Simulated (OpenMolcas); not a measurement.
## Run report: Cu, multiconfigurational calculation

System: Cu.
Method: state-averaged SS-CASPT2, IPEA shift 0, imaginary shift 0.1 hartree, closed shells 3s 3p correlated, active space 11 electrons in the shells 3d 4s 4d, basis ANO-RCC-VTZP, DKH2 scalar Hamiltonian, spin-orbit coupling by RASSI with atomic mean-field integrals (OpenMolcas).

The input:
```
&GATEWAY
Coord
1

Cu 0.0 0.0 0.0
Basis=ANO-RCC-VTZP
Group=XYZ
NoMove
AngMom=0.0 0.0 0.0
AMFI
&SEWARD
&RASSCF
FileOrb=start.orb
Symmetry=1
Spin=2
nActEl=11 0 0
Inactive=3 6
Ras2=6 0
CIRoot=6 6 1
SDav=6
CIMx=300
Iter=120 100
PrWF=0.3
OrbListing=Nothing
MaxOrb=0
Atom
>>> COPY $Project.JobIph JOBPRE
&RASSCF
FileOrb=start.orb
Symmetry=1
Spin=2
nActEl=11 0 0
Inactive=3 6
Ras2=11 0
CIRoot=6 6 1
SDav=500
CIMx=300
Iter=120 100
PrWF=0.3
OrbListing=Nothing
MaxOrb=0
Atom
>>> COPY $Project.JobIph JOB001
&RASSI
NrOfJobIphs=1 6
1 2 3 4 5 6
IphNames
JOB001
EJob
SpinOrbit
DIPRint=1.0
SOCoupling=1000.0
Subsets=2
MEES
Property=10
'ANGMOM' 1 'ANGMOM' 2 'ANGMOM' 3 'MLTPL  1' 1 'MLTPL  1' 2 'MLTPL  1' 3
'AMFI' 1 'AMFI' 2 'AMFI' 3 'MLTPL  2' 6
SOProperty=3
'ANGMOM' 1 'ANGMOM' 2 'ANGMOM' 3
>>> COPY JOB001 $Project.JobIph
&CASPT2
Multistate=6 1 2 3 4 5 6
Frozen=2 3
IPEA=0.0
Imaginary=0.1
MaxIter=60
WThr=0.0 0.3 0.05
PrWF=0.5
NoMix
```

The file start.orb holds starting orbitals from an earlier step. A driver script formed the levels outside the program, from RASSI's spin-orbit matrix and the CASPT2 energies (for multi-state variants, the effective Hamiltonian), averaged over the components of each term or state. The log and the time are those of the CASPT2 step.

Command:
```bash
OMP_NUM_THREADS=1 MOLCAS_MEM=1689 MOLCAS_PROJECT=a pymolcas a.inp > a.log  # once for each step of the input, in one work folder
```

Log (extracts):
```
--- CASPT2 ---
Orbital specifications:
      -----------------------

      Symmetry species                           1   2
                                                ag  au
      Frozen orbitals                            2   3
      Inactive orbitals                          1   3
      Active orbitals                           11   0
      Secondary orbitals                        16  23
      Deleted orbitals                           0   0
      Number of basis functions                 30  29
Type of calculation                        MS-CASPT2
      Fock operator                              state-specific
      IPEA shift                                 0.00
      Real shift                                 0.00
      Imaginary shift                            0.10
      The input orbitals will be transformed to quasi-canonical
Reference energy:       -1653.3173566916
      E2 (Non-variational):      -0.5982623516
      Shift correction:          -0.0032384247
      E2 (Variational):          -0.6015007763
      Total energy:           -1653.9188574679
      Residual norm:              0.0000007423
      Reference weight:           0.92763
      Contributions to the CASPT2 correlation energy
      Active & Virtual Only:         -0.2624604325
      One Inactive Excited:          -0.2539007247
      Two Inactive Excited:          -0.0819011945
Reference energy:       -1653.2854878746
      E2 (Non-variational):      -0.5791878875
      Shift correction:          -0.0003555423
      E2 (Variational):          -0.5795434298
      Total energy:           -1653.8650313045
      Residual norm:              0.0000003041
      Reference weight:           0.92901
      Contributions to the CASPT2 correlation energy
      Active & Virtual Only:         -0.2369122097
      One Inactive Excited:          -0.2581018967
      Two Inactive Excited:          -0.0841737811
::    CASPT2 Root  1     Total energy:  -1653.91885747
::    CASPT2 Root  2     Total energy:  -1653.86503130
::    CASPT2 Root  3     Total energy:  -1653.86503174
::    CASPT2 Root  4     Total energy:  -1653.86503178
::    CASPT2 Root  5     Total energy:  -1653.86503270
::    CASPT2 Root  6     Total energy:  -1653.86503243
::    MS-CASPT2 Root  1     Total energy:  -1653.91885764
::    MS-CASPT2 Root  2     Total energy:  -1653.86503741
::    MS-CASPT2 Root  3     Total energy:  -1653.86503593
::    MS-CASPT2 Root  4     Total energy:  -1653.86503190
::    MS-CASPT2 Root  5     Total energy:  -1653.86502978
::    MS-CASPT2 Root  6     Total energy:  -1653.86502475
```

Spin-orbit levels, grouped by J and assigned:

```tsv
Configuration	Level	E (cm⁻¹)	LS purity (%)	Landé g
3d¹⁰ 4s	²S₁/₂	0	100	2.002
3d⁹ 4s²	²D₅/₂	10,990	100	1.200
3d⁹ 4s²	²D₃/₂	13,050	100	0.800
```

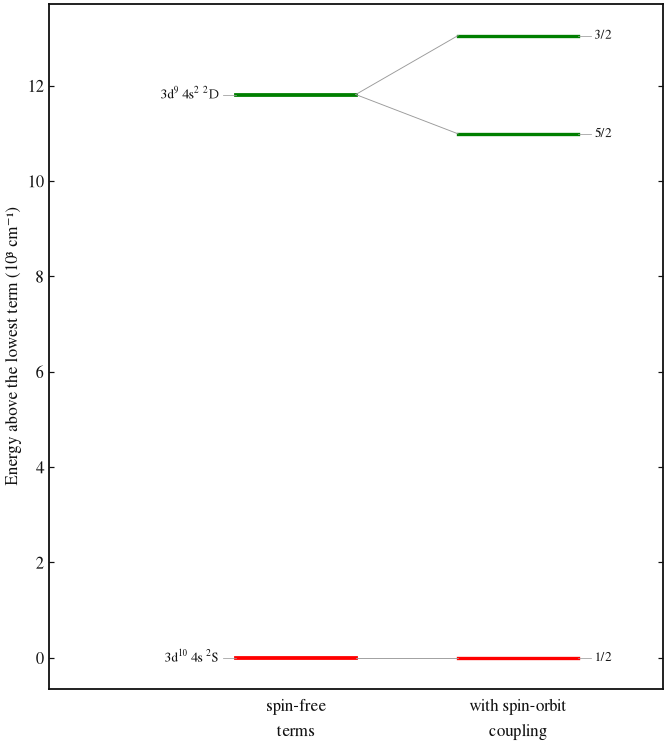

Fig. 1: Terms of the Cu atom without and with spin-orbit coupling; numbers at the right are J. 3d¹⁰ 4s ²S (at 0) gives the one level J = 1/2; 3d⁹ 4s² ²D (at 11,800 cm⁻¹) splits over 2,060 cm⁻¹ into J = 5/2, 3/2 from the bottom up (inverted). The ground level lies 0 below the lowest term.

Results in brief:

- outcome: converged
- lowest level: 3d¹⁰ 4s ²S₁/₂
- first excited level: 3d⁹ 4s² ²D₅/₂, 10,988 cm⁻¹ (measured: 11,203)
- energy of the lowest spin-free term: −1653.91886 hartree
- energy of the lowest spin-orbit level: −1653.91886 hartree
- CASPT2 correlation energy: −0.6015 hartree
- largest spread among components of a term: 0.3 cm⁻¹
- lowest reference weight: 0.928
- hardware: 1 CPU thread, shared host
- wall time: 12 min

Notes:

The run is of multi-state type; this report uses its single-state energies. Limits: extra active shells serve correlation only, their own levels not computed.
